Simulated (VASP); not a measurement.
## In2Ge2O7: dielectric calculation (part 1 of 2)

- system: In2Ge2O7 (C2/m, 11 atoms in the cell)
- method: Kohn-Sham DFT of a periodic cell, PBEsol, VASP PAW PBE potentials, recommended, no spin polarisation (VASP 6.6.1)

The structure derives from an entry of the Crystallography Open Database. It belongs to a series of runs on one base structure; here: grid = ENCUT=250 k=3x3x3 EDIFF=1e-08 PREC=Accurate LREAL=False SIGMA=0.01.

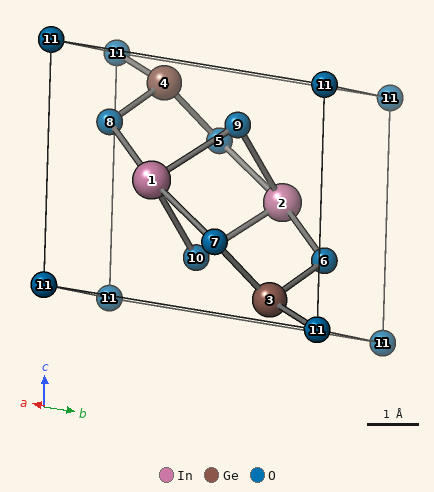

Figure 1. The structure (ball-and-stick view of the cell of the calculation, seen at an oblique angle; atoms are numbered from 1 in the order of the input). An atom can appear more than once, as a periodic image. Near neighbours in the periodic cell (some may lie outside the picture): In has 6 O at 2.12 to 2.20 Å; Ge has 4 O at 1.68 to 1.72 Å; O has 1 Ge at 1.72 Å and 2 In at 2.12 to 2.20 Å; O has 2 Ge at 1.68 Å.

**INCAR**
```
PREC = Accurate ; ENCUT = 250
EDIFF = 1E-8 ; ISMEAR = 0
SIGMA = 0.01 ; LREAL = F
LASPH = T ; NELM = 100
ALGO = Normal ; ISIF = 2
LWAVE = F ; LCHARG = F
GGA = PS ; LEPSILON = T
```

**KPOINTS**
```
regular mesh
0
Gamma
  3 3 3
```

**POSCAR**
```
In2Ge2O7
1.0
    3.2950000000     -4.3600000000      0.0000000000
    3.2950000000      4.3600000000      0.0000000000
   -1.0208464019      0.0000000000      4.8027047196
In Ge O
2 2 7
Direct
    0.6930000000      0.3070000000      0.5000000000
    0.3070000000      0.6930000000      0.5000000000
    0.7680000000      0.7680000000      0.0920000000
    0.2320000000      0.2320000000      0.9080000000
    0.0780000000      0.4020000000      0.7110000000
    0.5980000000      0.9220000000      0.2890000000
    0.9220000000      0.5980000000      0.2890000000
    0.4020000000      0.0780000000      0.7110000000
    0.5900000000      0.5900000000      0.7820000000
    0.4100000000      0.4100000000      0.2180000000
    0.0000000000      0.0000000000      0.0000000000
```

Launched with:
```bash
cat potpaw_PBE.64/In_d/POTCAR potpaw_PBE.64/Ge_d/POTCAR potpaw_PBE.64/O/POTCAR > POTCAR
mpirun -np 1 vasp_std > vasp.out
```

**OSZICAR**
```
N       E                     dE             d eps       ncg     rms          rms(c)
DAV:   1     0.980934928715E+03    0.98093E+03   -0.29913E+04  1436   0.205E+03
DAV:   2     0.946958279694E+02   -0.88624E+03   -0.83899E+03  1252   0.641E+02
DAV:   3    -0.685909461403E+02   -0.16329E+03   -0.16063E+03  1255   0.210E+02
DAV:   4    -0.784872065120E+02   -0.98963E+01   -0.97937E+01  1336   0.584E+01
DAV:   5    -0.788594143213E+02   -0.37221E+00   -0.37165E+00  1440   0.104E+01    0.190E+01
DAV:   6    -0.730860594023E+02    0.57734E+01   -0.12641E+01  1992   0.558E+01    0.112E+01
DAV:   7    -0.726401447843E+02    0.44591E+00   -0.23361E+00  1704   0.867E+00    0.467E+00
DAV:   8    -0.725154801280E+02    0.12466E+00   -0.39760E-01  1656   0.560E+00    0.155E+00
DAV:   9    -0.724986207892E+02    0.16859E-01   -0.63770E-02  1952   0.359E+00    0.369E-01
DAV:  10    -0.724995507079E+02   -0.92992E-03   -0.13096E-02  1624   0.935E-01    0.243E-01
[... 189 further cycles ...]
RMM:  14    -0.110644931811E+01    0.43562E-05    0.16191E-05  2530   0.174E-03    0.194E-03
RMM:  15    -0.110645037418E+01   -0.10561E-05    0.14063E-05  2561   0.149E-03    0.484E-04
RMM:  16    -0.110645039447E+01   -0.20285E-07    0.15345E-05  2529   0.138E-03    0.110E-03
RMM:  17    -0.110644661872E+01    0.37757E-05    0.19653E-05  2540   0.132E-03    0.290E-04
RMM:  18    -0.110644699198E+01   -0.37326E-06    0.18907E-05  2410   0.129E-03    0.218E-04
RMM:  19    -0.110644681648E+01    0.17550E-06    0.17673E-05  2370   0.128E-03    0.114E-04
RMM:  20    -0.110644641951E+01    0.39698E-06    0.14029E-05  2310   0.129E-03    0.114E-05
RMM:  21    -0.110644640518E+01    0.14330E-07    0.16388E-05  2313   0.130E-03    0.120E-05
RMM:  22    -0.110644596241E+01    0.44277E-06    0.17847E-05  2318   0.130E-03    0.238E-05
RMM:  23    -0.110644609022E+01   -0.12781E-06    0.18496E-05  2324   0.132E-03    0.716E-06
```

**Parts of OUTCAR**
```
PREC = Accurate
   ENCUT = 250
   EDIFF = 1E-8
   ISMEAR = 0
   LREAL = F
   LASPH = T
   NELM = 100
   ISIF = 2
   GGA = PS
   LEPSILON = T

 Found     10 irreducible k-points:

 Following reciprocal coordinates:
            Coordinates               Weight
  0.000000  0.000000  0.000000      1.000000
  0.333333  0.000000  0.000000      4.000000
  0.333333  0.333333  0.000000      2.000000
 -0.333333  0.333333  0.000000      2.000000
  0.000000  0.000000  0.333333      2.000000
  0.333333  0.000000  0.333333      4.000000
   k-points           NKPTS =     10   k-points in BZ     NKDIM =     10   number of bands    NBANDS=     57
   number of dos      NEDOS =    301   number of ions     NIONS =     11
   total plane-waves  NPLWV =  21952
   dimension x,y,z NGX =    28 NGY =   28 NGZ =   28
   dimension x,y,z NGXF=    56 NGYF=   56 NGZF=   56
   ions per type =               2   2   7
   NGX,Y,Z   is equivalent  to a cutoff of   8.52,  8.52,  9.48 a.u.
   NGXF,Y,Z  is equivalent  to a cutoff of  17.04, 17.04, 18.96 a.u.
 SYSTEM =  unknown system
   PREC   = accura    normal or accurate (medium, high low for compatibility)
   ISTART =      0    job   : 0-new  1-cont  2-samecut
   ICHARG =      2    charge: 1-file 2-atom 10-const
   ISPIN  =      1    spin polarized calculation?
   LNONCOLLINEAR =      F non collinear calculations
   LSORBIT =      F    spin-orbit coupling
   LASPH  =      T    aspherical Exc in radial PAW
   ENCUT  =  250.0 eV  18.37 Ry    4.29 a.u.   7.05  7.05  6.33*2*pi/ulx,y,z
   NELM   =    100;   NELMIN=  2; NELMDL= -5     # of ELM steps
   EDIFF  = 0.1E-07   stopping-criterion for ELM
   LREAL  =      F    real-space projection
   EDIFFG = 0.1E-06   stopping-criterion for IOM
   NSW    =      0    number of steps for IOM
   IBRION =     -1    ionic relax: 0-MD 1-quasi-New 2-CG
   NFREE  =      0    steps in history (QN), initial steepest desc. (CG)
   ISIF   =      2    stress and relaxation
   ISYM   =      2    0-nonsym 1-usesym 2-fastsym
   POTIM  = 0.5000    time-step for ionic-motion
   TEBEG  =    0.0;   TEEND  =   0.0 temperature during run
   PSTRESS=    0.0 pullay stress
   NELECT =      96.0000    total number of electrons
   NUPDOWN=      -1.0000    fix difference up-down
   EMIN   =  10.00;   EMAX   =-10.00  energy-range for DOS
   EFERMI =   0.00;   METHOD = LEGACY
   ISMEAR =     0;   SIGMA  =   0.01  broadening in eV -4-tet -1-fermi 0-gaus
   EFERMI_NEDOS =   21; number of points for ismear=-14 and -15
   IALGO  =     38    algorithm
   IMIX   =      4    mixing-type and parameters
     AMIX     =   0.40;   BMIX     =  1.00
     AMIX_MAG =   1.60;   BMIX_MAG =  1.00
  volume/ion in A,a.u.               =      12.54        84.66
  Fermi-wavevector in a.u.,A,eV,Ry     =   1.450594  2.741226 28.629705  2.104224
  Thomas-Fermi vector in A             =   2.568188
   LORBIT       =      0    0 simple, 1 ext, 2 COOP (PROOUT), +10 PAW based schemes
   GGA     = PS    functional components
   LHFCALC =     F    Hartree Fock is set to
   AEXX    =    0.0000 exact exchange contribution
   IVDW    =     0    specifies the selected vdW correction
   LEPSILON=     T    determine dielectric tensor
   LRPA    =     F    only Hartree local field effects (RPA)
 non-spin polarized calculation
 Gauss-broadening in eV      SIGMA  =   0.01
  energy-cutoff  :      250.00
  volume of cell :      137.99
 maximum number of plane-waves:      1249
   NGX = 15   NGY = 15   NGZ = 13

--------------------------------------- Ionic step        1  -------------------------------------------

 number of electron      95.9999818 magnetization

 E-fermi :   3.6560     XC(G=0): -10.8616     alpha+bet :-12.1150

 val. band max:        3.5337870324   @ k =   0.0000   0.0000   0.0000
 cond. band min:       5.6027718559   @ k =   0.0000   0.0000   0.0000
 fundamental gap:      2.0689848234
 Fermi energy:         3.6559714713

 k-point     1 :       0.0000    0.0000    0.0000
  band No.  band energies     occupation
      1     -19.9046      2.00000
      2     -19.6618      2.00000
      3     -19.6556      2.00000
      4     -19.6530      2.00000
      5     -19.6516      2.00000
      6     -19.6319      2.00000
      7     -19.3423      2.00000
      8     -19.3214      2.00000
      9     -19.3194      2.00000
     10     -19.3072      2.00000
     11     -15.8865      2.00000
     12     -14.3956      2.00000
     13     -13.7567      2.00000
     14     -13.7434      2.00000
     15     -13.5771      2.00000
     16     -13.5722      2.00000
     17     -13.5192      2.00000
     18      -8.6103      2.00000
     19      -8.4919      2.00000
     20      -8.4562      2.00000
     21      -8.4392      2.00000
     22      -8.4168      2.00000
     23      -8.4161      2.00000
     24      -8.3546      2.00000
     25      -8.3364      2.00000
     26      -8.3213      2.00000
     27      -8.0620      2.00000
     28      -4.3041      2.00000
     29      -3.8639      2.00000
     30      -2.0653      2.00000
     31      -1.0563      2.00000
     32      -1.0176      2.00000
     33      -0.8609      2.00000
     34       0.0701      2.00000
     35       0.1706      2.00000
     36       0.5496      2.00000
     37       0.9298      2.00000
     38       1.1907      2.00000
     39       1.6980      2.00000
     40       1.7388      2.00000
     41       2.0938      2.00000
     42       2.3899      2.00000
     43       2.4468      2.00000
     44       2.7267      2.00000
     45       2.7944      2.00000
     46       2.9332      2.00000
     47       3.0444      2.00000
     48       3.5338      2.00000
     49       5.6028      0.00000
     50      10.1499      0.00000
     51      11.2222      0.00000
     52      11.4195      0.00000
     53      11.6721      0.00000
     54      11.8710      0.00000
     55      12.5697      0.00000
     56      13.5314      0.00000
     57      14.1675      0.00000

 k-point     2 :       0.3333    0.0000    0.0000
  band No.  band energies     occupation
      1     -19.9077      2.00000
      2     -19.6657      2.00000
      3     -19.6608      2.00000
      4     -19.6588      2.00000
      5     -19.6468      2.00000
      6     -19.6336      2.00000
      7     -19.3485      2.00000
      8     -19.3347      2.00000
      9     -19.3238      2.00000
     10     -19.3058      2.00000
     11     -15.6175      2.00000
     12     -14.9316      2.00000
     13     -13.8670      2.00000
     14     -13.6868      2.00000
     15     -13.6208      2.00000
     16     -13.5487      2.00000
     17     -13.2259      2.00000
     18      -8.6193      2.00000
     19      -8.5733      2.00000
     20      -8.5111      2.00000
     21      -8.4878      2.00000
     22      -8.4610      2.00000
     23      -8.3547      2.00000
     24      -8.2938      2.00000
     25      -8.2802      2.00000
     26      -8.2038      2.00000
     27      -8.0560      2.00000
     28      -4.7747      2.00000
     29      -3.2764      2.00000
     30      -1.8090      2.00000
     31      -1.2827      2.00000
     32      -1.0375      2.00000
     33      -0.7762      2.00000
     34      -0.2038      2.00000
     35      -0.0093      2.00000
     36       0.4303      2.00000
     37       0.9484      2.00000
     38       1.2222      2.00000
     39       1.5741      2.00000
     40       1.7785      2.00000
     41       1.9741      2.00000
     42       2.2958      2.00000
     43       2.3853      2.00000
     44       2.5621      2.00000
     45       2.8095      2.00000
     46       2.8833      2.00000
     47       3.0467      2.00000
     48       3.3222      2.00000
     49       7.2496      0.00000
     50       9.4306      0.00000
     51      10.8589      0.00000
     52      11.1584      0.00000
     53      11.9308      0.00000
     54      12.1536      0.00000
     55      12.3366      0.00000
     56      13.4879      0.00000
     57      13.6012      0.00000

 k-point     3 :       0.3333    0.3333    0.0000
  band No.  band energies     occupation
      1     -19.9135      2.00000
      2     -19.6693      2.00000
      3     -19.6578      2.00000
      4     -19.6566      2.00000
      5     -19.6481      2.00000
      6     -19.6348      2.00000
      7     -19.3525      2.00000
      8     -19.3384      2.00000
      9     -19.3273      2.00000
     10     -19.3061      2.00000
     11     -15.4127      2.00000
     12     -15.0863      2.00000
     13     -13.9589      2.00000
     14     -13.8173      2.00000
     15     -13.6399      2.00000
     16     -13.4340      2.00000
     17     -13.2137      2.00000
     18      -8.6309      2.00000
     19      -8.6012      2.00000
     20      -8.5294      2.00000
     21      -8.5013      2.00000
     22      -8.4549      2.00000
     23      -8.3201      2.00000
     24      -8.3133      2.00000
     25      -8.2709      2.00000
     26      -8.1353      2.00000
     27      -8.0148      2.00000
     28      -4.9608      2.00000
     29      -2.5843      2.00000
     30      -1.7015      2.00000
     31      -1.6674      2.00000
     32      -1.2681      2.00000
     33      -0.4316      2.00000
     34      -0.3949      2.00000
     35      -0.1267      2.00000
     36      -0.1263      2.00000
     37       1.1358      2.00000
     38       1.2243      2.00000
     39       1.4597      2.00000
     40       1.7063      2.00000
     41       2.1726      2.00000
     42       2.3056      2.00000
     43       2.6088      2.00000
     44       2.6540      2.00000
     45       2.6986      2.00000
     46       2.8521      2.00000
     47       3.0458      2.00000
     48       3.1333      2.00000
     49       8.5983      0.00000
     50       9.0868      0.00000
     51       9.9339      0.00000
     52      10.9041      0.00000
     53      12.1870      0.00000
     54      12.4817      0.00000
     55      12.4900      0.00000
     56      13.3749      0.00000
     57      13.4845      0.00000

 k-point     4 :      -0.3333    0.3333    0.0000
  band No.  band energies     occupation
      1     -19.9081      2.00000
      2     -19.6679      2.00000
      3     -19.6665      2.00000
      4     -19.6577      2.00000
      5     -19.6512      2.00000
      6     -19.6377      2.00000
      7     -19.3574      2.00000
      8     -19.3356      2.00000
      9     -19.3212      2.00000
     10     -19.3173      2.00000
     11     -15.6893      2.00000
     12     -14.5788      2.00000
     13     -13.9107      2.00000
     14     -13.8051      2.00000
     15     -13.7060      2.00000
     16     -13.4761      2.00000
     17     -13.4496      2.00000
     18      -8.6123      2.00000
     19      -8.5988      2.00000
     20      -8.5334      2.00000
     21      -8.4984      2.00000
     22      -8.4787      2.00000
     23      -8.3417      2.00000
     24      -8.3107      2.00000
     25      -8.2442      2.00000
     26      -8.1220      2.00000
     27      -8.0349      2.00000
     28      -4.6997      2.00000
     29      -3.1163      2.00000
     30      -2.0215      2.00000
     31      -1.1996      2.00000
     32      -0.9649      2.00000
     33      -0.8720      2.00000
     34      -0.1117      2.00000
     35      -0.1110      2.00000
     36       0.1289      2.00000
     37       1.2190      2.00000
     38       1.2715      2.00000
     39       1.5841      2.00000
     40       1.6791      2.00000
     41       1.8898      2.00000
     42       2.1649      2.00000
     43       2.3731      2.00000
     44       2.5518      2.00000
     45       2.6773      2.00000
     46       2.7910      2.00000
     47       3.0046      2.00000
     48       3.2695      2.00000
     49       7.6758      0.00000
     50       9.9150      0.00000
     51      10.5596      0.00000
     52      10.7417      0.00000
     53      12.0173      0.00000
```

Cost: the VASP run behind this (11 atoms in its input) took 11 min of wall time on one MPI rank of Intel Xeon Platinum 8488C (Sapphire Rapids). The host was shared with other jobs.
